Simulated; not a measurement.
# LaTaO: from a guess to a relaxed structure

Aim: relax a trial structure of LaTaO and see where it ends.

Computed with an electronic-structure code (DFT PBE, scalar-relativistic, plane waves, PAW, unless a step's input says otherwise).

## 1. The system as given

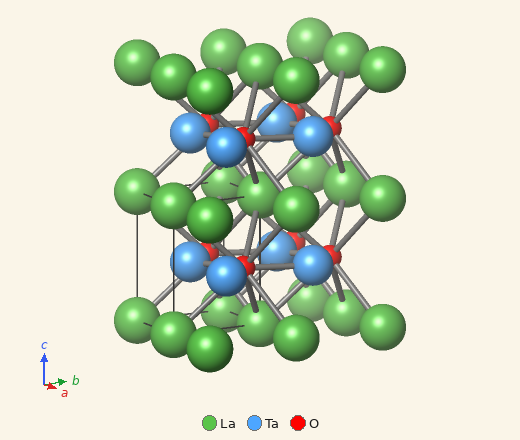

The starting structure, seen slightly off an axis (lanthanum green, tantalum blue, oxygen red). 2×2×2 cells are drawn. Atoms on the faces are drawn again on the opposite ones.

As a file:

```
CELL_PARAMETERS angstrom
4.08015 0.00000 0.00000
-2.04008 3.53351 0.00000
0.00000 0.00000 4.20038
ATOMIC_POSITIONS crystal
La 0.00000 0.00000 0.00000
Ta 0.66667 0.33333 0.50000
O 0.33333 0.66667 0.50000
```

Recipe of the guess: species swapped into a database cell of SrSbPt (P-6m2, No. 187), with La on the Sr sites, Ta on the Sb sites and O on the Pt sites. The dimensions are guesses.

## 2. A first look at the guess

The input, input.yaml:

```yaml
crystal:
  lattice:
    - [4.08015168, 0.0, 0.0]
    - [-2.04007584, 3.533515, 0.0]
    - [0.0, 0.0, 4.2003759]
  atoms:
    - { symbol: La, position: [0.0, 0.0, 0.0] }
    - { symbol: Ta, position: [0.66666667, 0.33333333, 0.5] }
    - { symbol: O, position: [0.33333333, 0.66666667, 0.5] }
basis:
  ecutwfc: 420
kpoints:
  mp_grid: { grid: [6, 6, 4] }
hamiltonian:
  xc: pbe
scf:
  occupations: { method: gaussian, width: 0.1 }
  lower_state_search: "off"
output:
  forces: true
  stress: true
  eigenvalues: true
```

Started as:

```
> dft run input.yaml --threads 1 --pin off --max-ram 2560MiB --backend cpu --events-out ev --progress --plain --runs-dir out
```

The program printed (excerpt; [...] marks lines left out):

```text
Warning: RAYON_NUM_THREADS=1 ignored (pool sized by the plan → 1); use --threads N
[...]
Pseudopotentials: kind: paw
Pseudopotential: La, paw, valence charge 11, recommended cutoff 420 eV (normal), La.paw
Pseudopotential: Ta, paw, valence charge 13, recommended cutoff 420 eV (normal), Ta.paw
Pseudopotential: O, paw, valence charge 6, recommended cutoff 420 eV (normal), O.paw
Functional definition: PBE
[...]
Crystal: 3 atoms, lattice volume = 60.558 Å³
Basis set: ecut = 420 eV, 1191 PW (Γ), exchange–correlation on 60×60×60 points (8 copies of the dense FFT grid, shifted against one another)
Bands: 19, of which v1, the nominal top of the filled ones, is band 15 counted from 1 (14 counted from 0)
Symmetry: 12 space group operations
[...]
Free energy (F): -16748.113136 eV
[...]
E sigma→0 (E₀):  -16748.108288 eV
Entropy (-TS):   -0.009696 eV (-3.232 meV/atom)
Fermi energy:    13.625620 eV
[...]
--- Forces (eV/Å), atoms counted from 1 ---
  atom   1  La     0.00000000    -0.00000000     0.00000000
  atom   2  Ta     0.00000000    -0.00000000     0.00000000
  atom   3  O      0.00000000    -0.00000000     0.00000000
[...]
--- Stress (GPa, compression-positive) ---
      -13.243094       0.000000       0.000000
        0.000000     -13.243094       0.000000
        0.000000       0.000000       4.793336
  P = ⅓ Tr σ = -7.2310 GPa (-72.310 kbar)
--- Band table (eV; the first three rows and the last of 21) ---
  k-point 0: bands = ["-54.6994", "-21.3379", "-21.3379", "-20.9238", "-18.5837", "-5.5047", "-2.3693", "-2.1686", "-2.1686", "7.9336", "7.9336", "9.5642", "10.3118", "11.5815", "13.3386", "13.3386", "15.1278", "15.1278", "15.7254"]
[...]
```

It took 2.5 s on 1 thread of Arm Neoverse V2, shared host; peak memory 0.33 GiB.

Read-out: pressure -7.2 GPa, largest force 0.00 eV/Å, gap on this mesh none (metal). A guess like this is first relaxed loosely on the coarse mesh.

## 3. Spin check on a coarse mesh

input.yaml: that of step 2 with these lines changed.

```diff
@@ -7,3 +7,3 @@
     - { symbol: La, position: [0.0, 0.0, 0.0] }
-    - { symbol: Ta, position: [0.66666667, 0.33333333, 0.5] }
+    - { symbol: Ta, position: [0.66666667, 0.33333333, 0.5], spin: 1.0 }
     - { symbol: O, position: [0.33333333, 0.66666667, 0.5] }
@@ -22 +22,4 @@
   eigenvalues: true
+  populations: true
+magnetization:
+  spin_polarized: true
```

Started as:

```
> dft run input.yaml --threads 1 --pin off --max-ram 2560MiB --backend cpu --events-out ev --progress --plain --runs-dir out
```

The program printed (excerpt; [...] marks lines left out):

```text
[...]
SCF converged after 16 iterations
Magnetization: -0.0000 μB (15.0000 up, 15.0000 down)
Absolute magnetization: 0.0000 μB (∫|ρ↑−ρ↓|, with the PAW one-centre terms)
Spin contamination: 0.0000 ħ² per cell (⟨S²⟩ above its minimum at these occupations)
[...]
  k-point 0 ↑: bands = ["-54.6993", "-21.3378", "-21.3378", "-20.9237", "-18.5837", "-5.5047", "-2.3692", "-2.1686", "-2.1686", "7.9336", "7.9336", "9.5642", "10.3119", "11.5816", "13.3386", "13.3386", "15.1278", "15.1278", "15.7255", "15.9950"]
[...]
--- Löwdin populations: 3 sites ---
  site symbol       q [e]    m [muB]
     0     La     10.9900     0.0000
     1     Ta     12.3064    -0.0000
     2      O      6.6113     0.0000
  spilling = 0.003077 (of n_electrons = 30.000000)
```

It took 9.7 s on 1 thread of Arm Neoverse V2, shared host; peak memory 0.36 GiB.

Per atom:

| atom | Löwdin electrons |
| --- | --- |
| La1 | 10.99 |
| Ta2 | 12.31 |
| O3 | 6.61 |

The same cell is solved with trial moments on Ta. The largest site moment that stays is 0.00 μB and the cell's total 0.00 μB. The workflow keeps spin only above 0.25 μB on a site, so the next run goes without spin.

[end of part 1 of 3]
